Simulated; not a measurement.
# Neighbours in NiPSe₃, shell by shell

NiPSe₃, monoclinic, space group C2/m (No. 12), a = 6.178 Å, b = 10.701 Å, c = 7.757 Å and β = 105.2°. The picture shows the structure after relaxing cell and atoms with PBE.

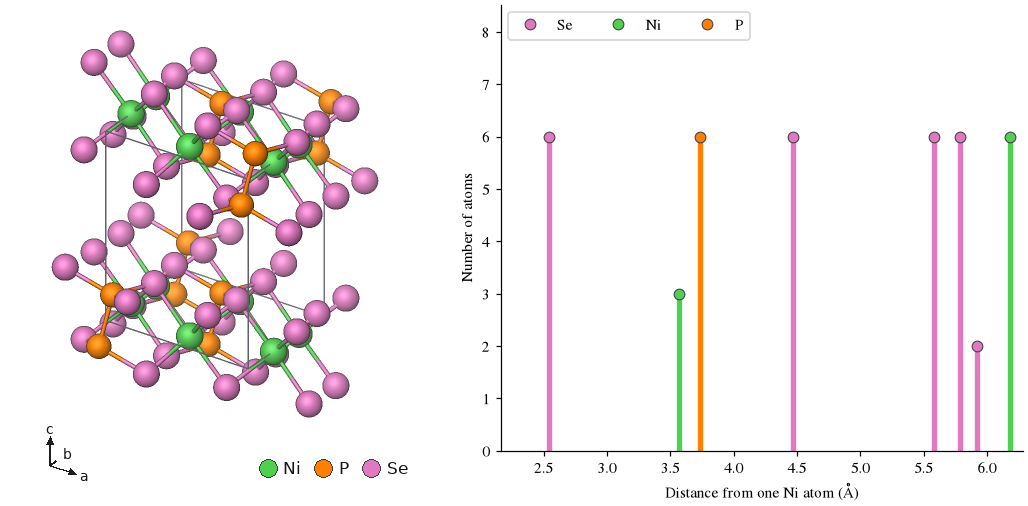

Counting outward from one Ni, the atoms come in shells: 6 Se at 2.54 Å, 3 Ni at 3.57 Å, 6 P at 3.74 Å and 6 Se at 4.47 Å. A pair distribution function has its peaks at these distances, each broadened by the atoms' motion. The nearest other Ni atoms lie 3.57 Å away, 1.40 times as far as the first shell.

| distance (Å) | element | atoms |
| --- | --- | --- |
| 2.542 | Se | 6 |
| 3.567 | Ni | 3 |
| 3.735 | P | 6 |
| 4.467 | Se | 6 |
| 5.579 | Se | 6 |
| 5.784 | Se | 6 |
| 5.917 | Se | 2 |
| 6.178 | Ni | 6 |

Cost of the run (cell relaxation, PBE, spin-polarised, NiPSe3, 10 atoms, k-mesh 6×6×4, cutoff 420 eV): 12 min of wall time on 4 threads of Intel Xeon Platinum 8488C (Sapphire Rapids), shared host.
